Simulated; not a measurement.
**Run report: MoS2, phonon calculation**

- system: MoS2 (P6₃/mmc, 6 atoms in the cell)
- method: DFT, r2SCAN, PAW with the program's default frozen-core files, scalar-relativistic; harmonic phonons by finite displacements, no spin polarisation

The structure derives from an entry of the Crystallography Open Database. It belongs to a series of runs on one base structure; here: zone-centre phonons by PAW.

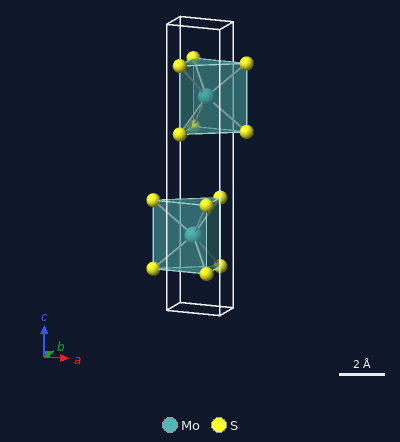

Fig. 1: The input geometry (polyhedral view of the cell of the calculation, seen slightly off an axis; polyhedra are completed across the faces of the cell).

**The input**
```yaml
crystal:
  lattice:
    - [3.18443304048, 0.0, 0.0]
    - [-1.59221652024, 2.7577999097, 0.0]
    - [0.0, 0.0, 12.9745550788]
  atoms:
    - { symbol: Mo, position: [0.333333333333, 0.666666666667, 0.25] }
    - { symbol: Mo, position: [0.666666666667, 0.333333333333, 0.75] }
    - { symbol: S, position: [0.333333333333, 0.666666666667, 0.630330558154] }
    - { symbol: S, position: [0.666666666667, 0.333333333333, 0.130330558154] }
    - { symbol: S, position: [0.333333333333, 0.666666666667, 0.869669441846] }
    - { symbol: S, position: [0.666666666667, 0.333333333333, 0.369669441846] }
kpoints:
  mp_grid: { grid: [6, 6, 2] }
scf:
  occupations: { method: fixed }
hamiltonian:
  xc: r2scan
  pseudopotentials: { kind: paw }
phonons:
  supercell: [1, 1, 1]
```

Hardware: 1 thread of Intel Xeon (Sapphire Rapids), 64 GiB of memory available, shared host.

Launch command:
```bash
dft run input.yaml --threads 1 --pin off --max-ram 3072MiB --backend cpu --events-out ev --progress --plain --runs-dir out
```

**Log**
```
Engine: dft, x86_64-unknown-linux-gnu
Pseudopotentials: kind: paw
Pseudopotential: Mo, paw, valence charge 14, recommended cutoff 500 eV (meta_gga), Mo.paw
Pseudopotential: S, paw, valence charge 6, recommended cutoff 500 eV (meta_gga), S.paw
Functional definition: r2SCAN
  parameter k0 = 0.174
  parameter k1 = 0.065
  parameter a1 = 4.9479
  exchange = r2scan_x(k0 = k0, k1 = k1, a1 = a1)
  correlation = r2scan_c
Crystal: 6 atoms, lattice volume = 113.943 Å³
Basis set: ecut = 500 eV, 2885 PW (Γ), exchange–correlation on 120×120×480 points (125 copies of the dense FFT grid, shifted against one another)
Bands: 32, of which v1, the nominal top of the filled ones, is band 26 counted from 1 (25 counted from 0)
Symmetry: 24 space group operations
k-points: 14 of 72
Non-local potential: Mo, projectors of the file, l = 0: 3, l = 1: 2, l = 2: 2, l = 3: 1
Non-local potential: S, projectors of the file, l = 0: 2, l = 1: 2, l = 2: 2
PAW form: soft (Blöchl's): semilocal exchange-correlation on the pseudo side does not see the compensation charge
PAW frozen core: Mo, regenerated for the run's functional (the file was generated under x = pbe(κ = 0.804, μ = 0.2195149727645171), c = pbe(β = 0.06672455060314922))
PAW frozen core: S, regenerated for the run's functional (the file was generated under x = pbe(κ = 0.804, μ = 0.2195149727645171), c = pbe(β = 0.06672455060314922))
PAW one-centre angular grid: Mo, 590 points (default); XC on 160 Gauss nodes
PAW one-centre angular grid: S, 302 points (default); XC on 160 Gauss nodes
Initial density: superposition of atomic densities (neutral atoms: chi_scale 0, normalization atom), corrected by the library's trained network
Initial wavefunctions: pseudopotential atomic-orbital guess
Functional: x = r2scan, c = r2scan; τ floored in thin density (d = 2e-4 eV/Å³)
SCF iter   1: F=—  HF=-13564.234735 eV  |F-HF|=—  |Δ(HF+E_count)|=         —  Δρ=9.68e-3  dr2=1.20e-1  dr2_τ=1.02e-1  ethr=1.77e-3  ⟨swp⟩=5.9  Hψ=1866  notcnv=0  defer=38
preconditioner: auto → Resta (q_TF=auto, 2.394 Å⁻¹)  ε∞=7.5  [insulator: Δε(μ)=1.212 eV  Ē_g=8.206 eV  n_scr=26 (ndim 8)  ℏωp=20.9 eV  f_vac=0.046  ε∞_Penn≈7.5]
SCF iter   2: F=—  HF=-13564.315305 eV  |F-HF|=—  |Δ(HF+E_count)|=   8.06e-2  Δρ=4.91e-3  dr2=1.07e-2  dr2_τ=4.20e-3  ethr=2.31e-4  ⟨swp⟩=2.2  Hψ=796  notcnv=0  defer=51
SCF iter   3: F=—  HF=-13564.319737 eV  |F-HF|=—  |Δ(HF+E_count)|=   4.43e-3  Δρ=2.77e-3  dr2=4.22e-3  dr2_τ=3.00e-4  ethr=2.05e-5  ⟨swp⟩=2.2  Hψ=648  notcnv=0  defer=54
SCF iter   4: F=—  HF=-13564.322576 eV  |F-HF|=—  |Δ(HF+E_count)|=   2.84e-3  Δρ=2.49e-4  dr2=9.78e-5  dr2_τ=8.58e-6  ethr=8.12e-6  ⟨swp⟩=3.2  Hψ=804  notcnv=0  defer=54
SCF iter   5: F=—  HF=-13564.322598 eV  |F-HF|=—  |Δ(HF+E_count)|=   2.23e-5  Δρ=8.28e-5  dr2=2.41e-5  dr2_τ=9.80e-7  ethr=1.88e-7  ⟨swp⟩=2.1  Hψ=671  notcnv=0  defer=52
SCF iter   6: F=—  HF=-13564.322597 eV  |F-HF|=—  |Δ(HF+E_count)|=   9.81e-7  Δρ=2.12e-5  dr2=7.65e-7  dr2_τ=3.50e-8  ethr=4.63e-8  ⟨swp⟩=2.0  Hψ=602  notcnv=0  defer=21
SCF iter   7: F=—  HF=-13564.322599 eV  |F-HF|=—  |Δ(HF+E_count)|=   2.00e-6  Δρ=4.40e-6  dr2=2.54e-8  dr2_τ=8.56e-10  ethr=1.47e-9  ⟨swp⟩=2.0  Hψ=670  notcnv=0  defer=21
SCF iter   8: F=—  HF=-13564.322599 eV  |F-HF|=—  |Δ(HF+E_count)|=   2.07e-8  Δρ=8.33e-7  dr2=9.23e-10  dr2_τ=4.93e-11  ethr=4.88e-11  ⟨swp⟩=2.0  Hψ=679  notcnv=0  defer=21
SCF iter   9: F=-13564.322599 eV  HF=-13564.322599 eV  |F-HF|=3.64e-12  |Δ(HF+E_count)|=   1.06e-9  Δρ=1.57e-7  dr2=3.89e-11  dr2_τ=3.55e-12  ethr=1.00e-12  ⟨swp⟩=9.3  Hψ=2492  notcnv=0
SCF 1 converged in 9 iterations: F = -13564.322599 eV  dr2 = 3.89e-11
  greatest PAW one-centre occupation: 0.996 electrons in one spin orbital (limit 2), on the Mo atom at site 1 (counted from 0), in its partial waves of l = 0
Initial density: handed on by an earlier stage of this run
Initial wavefunctions: those handed on with the density
iter 1 solved again at ethr=1.00e-12 eV; its pass at ethr=3.10e-3 eV (dr2=3.76e-11 eV) is discarded
SCF iter   1: F=—  HF=-13564.322599 eV  |F-HF|=—  |Δ(HF+E_count)|=         —  Δρ=1.57e-7  dr2=3.89e-11  dr2_τ=3.55e-12  ethr=1.00e-12  ⟨swp⟩=2.0  Hψ=1682  notcnv=0
preconditioner: auto → Resta (q_TF=auto, 2.394 Å⁻¹)  ε∞=7.6  [insulator: Δε(μ)=1.158 eV  Ē_g=8.132 eV  n_scr=26 (ndim 8)  ℏωp=20.9 eV  f_vac=0.045  ε∞_Penn≈7.6]
SCF iter   2: F=-13564.322599 eV  HF=-13564.322599 eV  |F-HF|=0.00e0  |Δ(HF+E_count)|=  1.46e-11  Δρ=9.06e-8  dr2=8.24e-12  dr2_τ=1.38e-12  ethr=1.00e-12  ⟨swp⟩=4.6  Hψ=1447  notcnv=0
SCF 2 converged in 2 iterations: F = -13564.322599 eV  dr2 = 8.24e-12
Symmetry: 1 space group operations
k-points: 40 of 72 (time reversal used)
iter 1 solved again at ethr=9.08e-8 eV; its pass at ethr=3.10e-3 eV (dr2=4.72e-5 eV) is discarded
SCF iter   1: F=—  HF=-13564.322528 eV  |F-HF|=—  |Δ(HF+E_count)|=         —  Δρ=1.12e-4  dr2=7.00e-5  dr2_τ=1.63e-6  ethr=9.08e-8  ⟨swp⟩=3.1  Hψ=5809  notcnv=0  defer=155
preconditioner: auto → Resta (q_TF=auto, 2.394 Å⁻¹)  ε∞=7.6  [insulator: Δε(μ)=1.158 eV  Ē_g=8.135 eV  n_scr=26 (ndim 8)  ℏωp=20.9 eV  f_vac=0.045  ε∞_Penn≈7.6]
SCF iter   2: F=—  HF=-13564.322521 eV  |F-HF|=—  |Δ(HF+E_count)|=   6.54e-6  Δρ=5.22e-5  dr2=2.65e-6  dr2_τ=3.81e-7  ethr=9.08e-8  ⟨swp⟩=2.0  Hψ=1629  notcnv=0  defer=122
SCF iter   3: F=—  HF=-13564.322524 eV  |F-HF|=—  |Δ(HF+E_count)|=   2.37e-6  Δρ=2.52e-5  dr2=4.15e-7  dr2_τ=2.45e-8  ethr=5.10e-9  ⟨swp⟩=2.1  Hψ=1678  notcnv=0  defer=64
SCF iter   4: F=—  HF=-13564.322524 eV  |F-HF|=—  |Δ(HF+E_count)|=   7.08e-8  Δρ=4.16e-6  dr2=1.38e-8  dr2_τ=2.01e-9  ethr=7.97e-10  ⟨swp⟩=2.1  Hψ=1970  notcnv=0  defer=64
SCF iter   5: F=—  HF=-13564.322524 eV  |F-HF|=—  |Δ(HF+E_count)|=   7.13e-9  Δρ=1.15e-6  dr2=1.37e-9  dr2_τ=9.53e-11  ethr=2.65e-11  ⟨swp⟩=2.0  Hψ=2103  notcnv=0  defer=64
SCF iter   6: F=—  HF=-13564.322524 eV  |F-HF|=—  |Δ(HF+E_count)|=   1.05e-9  Δρ=5.89e-7  dr2=8.62e-10  dr2_τ=9.40e-11  ethr=2.64e-12  ⟨swp⟩=2.1  Hψ=2046  notcnv=0  defer=64
SCF iter   7: F=—  HF=-13564.322524 eV  |F-HF|=—  |Δ(HF+E_count)|=  6.91e-11  Δρ=1.93e-7  dr2=7.32e-11  dr2_τ=7.52e-12  ethr=1.66e-12  ⟨swp⟩=2.0  Hψ=1690  notcnv=0  defer=64
SCF iter   8: F=-13564.322524 eV  HF=-13564.322524 eV  |F-HF|=1.82e-12  |Δ(HF+E_count)|=  2.18e-11  Δρ=4.91e-8  dr2=5.24e-12  dr2_τ=1.06e-13  ethr=1.00e-12  ⟨swp⟩=5.3  Hψ=6169  notcnv=0
SCF 3 converged in 8 iterations: F = -13564.322524 eV  dr2 = 5.24e-12
  greatest PAW one-centre occupation: 0.996 electrons in one spin orbital (limit 2), on the Mo atom at site 0 (counted from 0), in its partial waves of l = 0
Symmetry: 2 space group operations
k-points: 26 of 72 (time reversal used)
iter 1 solved again at ethr=3.76e-8 eV; its pass at ethr=3.10e-3 eV (dr2=1.95e-5 eV) is discarded
SCF iter   1: F=—  HF=-13564.322552 eV  |F-HF|=—  |Δ(HF+E_count)|=         —  Δρ=7.33e-5  dr2=2.09e-5  dr2_τ=6.58e-7  ethr=3.76e-8  ⟨swp⟩=3.1  Hψ=3405  notcnv=0  defer=51
preconditioner: auto → Resta (q_TF=auto, 2.394 Å⁻¹)  ε∞=7.6  [insulator: Δε(μ)=1.155 eV  Ē_g=8.137 eV  n_scr=26 (ndim 8)  ℏωp=20.9 eV  f_vac=0.045  ε∞_Penn≈7.6]
SCF iter   2: F=—  HF=-13564.322549 eV  |F-HF|=—  |Δ(HF+E_count)|=   2.85e-6  Δρ=3.70e-5  dr2=1.32e-6  dr2_τ=1.59e-7  ethr=3.76e-8  ⟨swp⟩=2.0  Hψ=1028  notcnv=0  defer=43
SCF iter   3: F=—  HF=-13564.322555 eV  |F-HF|=—  |Δ(HF+E_count)|=   5.29e-6  Δρ=1.63e-5  dr2=2.87e-7  dr2_τ=2.62e-8  ethr=2.53e-9  ⟨swp⟩=2.3  Hψ=1270  notcnv=0  defer=42
SCF iter   4: F=—  HF=-13564.322555 eV  |F-HF|=—  |Δ(HF+E_count)|=   1.76e-8  Δρ=6.07e-6  dr2=6.89e-8  dr2_τ=1.08e-8  ethr=5.52e-10  ⟨swp⟩=2.1  Hψ=1245  notcnv=0  defer=42
SCF iter   5: F=—  HF=-13564.322555 eV  |F-HF|=—  |Δ(HF+E_count)|=   5.93e-9  Δρ=1.84e-6  dr2=7.63e-9  dr2_τ=4.71e-10  ethr=1.33e-10  ⟨swp⟩=2.0  Hψ=1109  notcnv=0  defer=42
SCF iter   6: F=—  HF=-13564.322555 eV  |F-HF|=—  |Δ(HF+E_count)|=  1.89e-10  Δρ=5.80e-7  dr2=1.56e-9  dr2_τ=2.09e-11  ethr=1.47e-11  ⟨swp⟩=2.4  Hψ=1205  notcnv=0  defer=42
SCF iter   7: F=—  HF=-13564.322555 eV  |F-HF|=—  |Δ(HF+E_count)|=  2.18e-10  Δρ=1.85e-7  dr2=2.54e-10  dr2_τ=4.17e-12  ethr=3.00e-12  ⟨swp⟩=2.0  Hψ=1134  notcnv=0  defer=42
SCF iter   8: F=—  HF=-13564.322555 eV  |F-HF|=—  |Δ(HF+E_count)|=  6.18e-11  Δρ=1.22e-7  dr2=4.05e-11  dr2_τ=3.05e-12  ethr=1.00e-12  ⟨swp⟩=2.0  Hψ=1008  notcnv=0  defer=42
SCF iter   9: F=—  HF=-13564.322555 eV  |F-HF|=—  |Δ(HF+E_count)|=  5.46e-12  Δρ=9.96e-8  dr2=2.81e-11  dr2_τ=2.74e-12  ethr=1.00e-12  ⟨swp⟩=1.5  Hψ=815  notcnv=0  defer=42
SCF iter  10: F=-13564.322555 eV  HF=-13564.322555 eV  |F-HF|=1.82e-12  |Δ(HF+E_count)|=  1.82e-12  Δρ=2.49e-8  dr2=1.70e-12  dr2_τ=1.36e-14  ethr=1.00e-12  ⟨swp⟩=5.2  Hψ=3728  notcnv=0
SCF 4 converged in 10 iterations: F = -13564.322555 eV  dr2 = 1.70e-12
iter 1 solved again at ethr=1.00e-12 eV; its pass at ethr=3.10e-3 eV (dr2=4.06e-10 eV) is discarded
SCF iter   1: F=—  HF=-13564.322565 eV  |F-HF|=—  |Δ(HF+E_count)|=         —  Δρ=7.42e-7  dr2=3.92e-10  dr2_τ=2.37e-9  ethr=1.00e-12  ⟨swp⟩=3.6  Hψ=3860  notcnv=0  defer=44
preconditioner: auto → Resta (q_TF=auto, 2.394 Å⁻¹)  ε∞=7.6  [insulator: Δε(μ)=1.159 eV  Ē_g=8.131 eV  n_scr=26 (ndim 8)  ℏωp=20.9 eV  f_vac=0.044  ε∞_Penn≈7.6]
SCF iter   2: F=—  HF=-13564.322565 eV  |F-HF|=—  |Δ(HF+E_count)|=  8.09e-10  Δρ=4.31e-7  dr2=1.06e-10  dr2_τ=7.45e-12  ethr=1.00e-12  ⟨swp⟩=2.0  Hψ=1235  notcnv=0  defer=44
SCF iter   3: F=—  HF=-13564.322565 eV  |F-HF|=—  |Δ(HF+E_count)|=  7.28e-11  Δρ=1.56e-7  dr2=4.88e-11  dr2_τ=6.54e-12  ethr=1.00e-12  ⟨swp⟩=1.1  Hψ=794  notcnv=0  defer=44
SCF iter   4: F=-13564.322565 eV  HF=-13564.322565 eV  |F-HF|=3.64e-12  |Δ(HF+E_count)|=  1.82e-12  Δρ=4.03e-8  dr2=2.19e-12  dr2_τ=1.04e-13  ethr=1.00e-12  ⟨swp⟩=5.5  Hψ=4011  notcnv=0
SCF 5 converged in 4 iterations: F = -13564.322565 eV  dr2 = 2.19e-12
SCF converged after 2 iterations
Free energy (F): -13564.322599 eV
Harris-Foulkes:  -13564.322599 eV  (|F-HF|=0.00e0)
Internal energy: -13564.322599 eV  (E = F + TS)
E sigma→0 (E₀):  -13564.322599 eV
Fermi energy:    9.690160 eV
--- Per-component energies (eV) ---
  E_band       = -401.320595
  E_kinetic    = 1308.396104
  E_local      = -4411.791335  (includes V_loc(G=0)·N_el)
  E_nonlocal   = 396.813401
  E_hartree    = 1726.667726
  E_xc         = -724.780464
  E_vxc        = -891.417425  (∫ρ·V_xc dr)
  E_paw        = -8871.609373  (= ΣΔE_a)
  E_vpaw       = -308.215801  (= ΣTr[D̂ρ^β])
  E_aug_tail   = 0.000021  (compensation charges beyond the density's cutoff)
  E_vtau       = 51.559040  (kinetic-family band-sum trace: ∫τ·v_τ [+ j·A + Jᵃ·Aᵃ] dr)
  E_ewald      = -2987.137205
  E_core_change = -0.881474  (= ΣΔE_core)
  E_smearing   = -0.000000  (= −TS)
  E_closure    = 0.000000  (closes the sum)
  Σ components = -13564.322599   (vs F -13564.322599, Δ=0.00e0)
--- Forces (eV/Å), atoms counted from 1 ---
  atom   1  Mo     0.00000000    -0.00000000     0.00000000
  atom   2  Mo    -0.00000000     0.00000000     0.00000000
  atom   3  S     -0.00000000     0.00000000    -0.00370543
  atom   4  S      0.00000000    -0.00000000    -0.00370543
  atom   5  S     -0.00000000     0.00000000     0.00370543
  atom   6  S      0.00000000    -0.00000000     0.00370543
  max |Σ_I F_I| component: 4.63e-18 eV/Å
--- Band table (eV; the first three rows and the last of 14) ---
  k-point 0: bands = ["-53.7145", "-53.7145", "-27.1115", "-27.1115", "-26.9010", "-26.9010", "-26.9010", "-26.9010", "-5.7432", "-5.6099", "-4.3867", "-4.1574", "2.9181", "3.5873", "6.3049", "6.3049", "6.3112", "6.3112", "6.5124", "7.4493", "7.4493", "7.4704", "7.4704", "8.1594", "8.7936", "9.6902", "12.0459", "12.0459", "12.0592", "12.0592", "12.2696", "12.2696"]
  k-point 1: bands = ["-53.7145", "-53.7145", "-27.1114", "-27.1114", "-26.9010", "-26.9010", "-26.9010", "-26.9010", "-5.6813", "-5.6813", "-4.2681", "-4.2681", "3.2165", "3.2165", "6.3080", "6.3080", "6.3080", "6.3080", "7.2029", "7.2029", "7.4598", "7.4598", "7.4598", "7.4598", "9.4118", "9.4118", "12.0507", "12.0507", "12.0507", "12.0507", "12.3135", "12.3135"]
  k-point 2: bands = ["-53.7043", "-53.7043", "-27.0910", "-27.0910", "-27.0021", "-27.0021", "-26.9239", "-26.9239", "-5.3317", "-5.2027", "-4.2124", "-4.0114", "3.3503", "3.9904", "5.5361", "5.5735", "5.6996", "6.2682", "6.7166", "6.7333", "6.8808", "6.9091", "7.6812", "8.4034", "8.6805", "9.0400", "11.4497", "11.8435", "11.8516", "11.9260", "11.9632", "12.0697"]
  k-point 13: bands = ["-53.6684", "-53.6684", "-27.1995", "-27.1995", "-27.1523", "-27.1523", "-27.0188", "-27.0188", "-3.4711", "-3.4711", "-3.3825", "-3.3825", "3.4680", "3.4680", "4.3089", "4.3089", "4.8848", "4.8848", "5.3167", "5.3167", "6.1631", "6.1631", "6.8424", "6.8424", "9.0797", "9.0797", "10.8484", "10.8484", "12.3759", "12.3759", "12.8636", "12.8636"]
--- Phonons: 3 displaced members + reference (amplitude 0.0025 Å, Σ member SCF iterations 22) ---
  symmetry images taken by strict's conditions (phonons.symmetry_images: auto; settled by no image being taken that strict refuses)
  ASR residual: 3.929e-4 → 0.000e0 eV/Å²; symmetrization residual: 6.334e-5 eV/Å²
  largest component of a force at the reference: 3.7e-3 eV/Å
  ASR residual per site (eV/Å²): 1.00e-4 1.00e-4 3.93e-4 3.93e-4 3.93e-4 3.93e-4
  Γ frequencies (cm⁻¹): 0.00 0.00 0.00 21.05 21.05 33.90 283.07 283.07 284.20 284.20 381.69 381.69 381.84 381.84 409.31 411.54 468.21 470.01
  density of states and harmonic sums: on the 22×22×5 q-mesh, interpolated from the force constants of a 1×1×1 supercell (no non-analytic term)
  largest difference from the sums on the solved wave vectors: F 1.27e-1 eV, S 3.42e-4 and C_V 2.58e-4 eV/K
  zero-point energy: 0.324783 eV/cell   skipped modes (ω ≤ 0): 3   left out of the sums: 6.89e-5 of the cell's modes: C_V's classical limit lies that fraction below 3 k_B per atom; for a crystal, a wire or a layer, F and S can be off by more, and a phonons.interpolated_qmesh denser along its periods is the remedy for the sampling
```

**Key numbers**

| quantity | value |
| --- | --- |
| outcome | converged |
| space group (tolerance 0.01 Å) | P6₃/mmc (194) |
| electrons treated | 52 |
| free energy | −13564.3226 eV |
| Fermi energy | 9.690 eV |
| gap on the k-point mesh | 1.16 eV |
| largest force (length of the vector) | 0.004 eV/Å |
| wall time | 57 s |
| peak memory | 0.89 GiB |
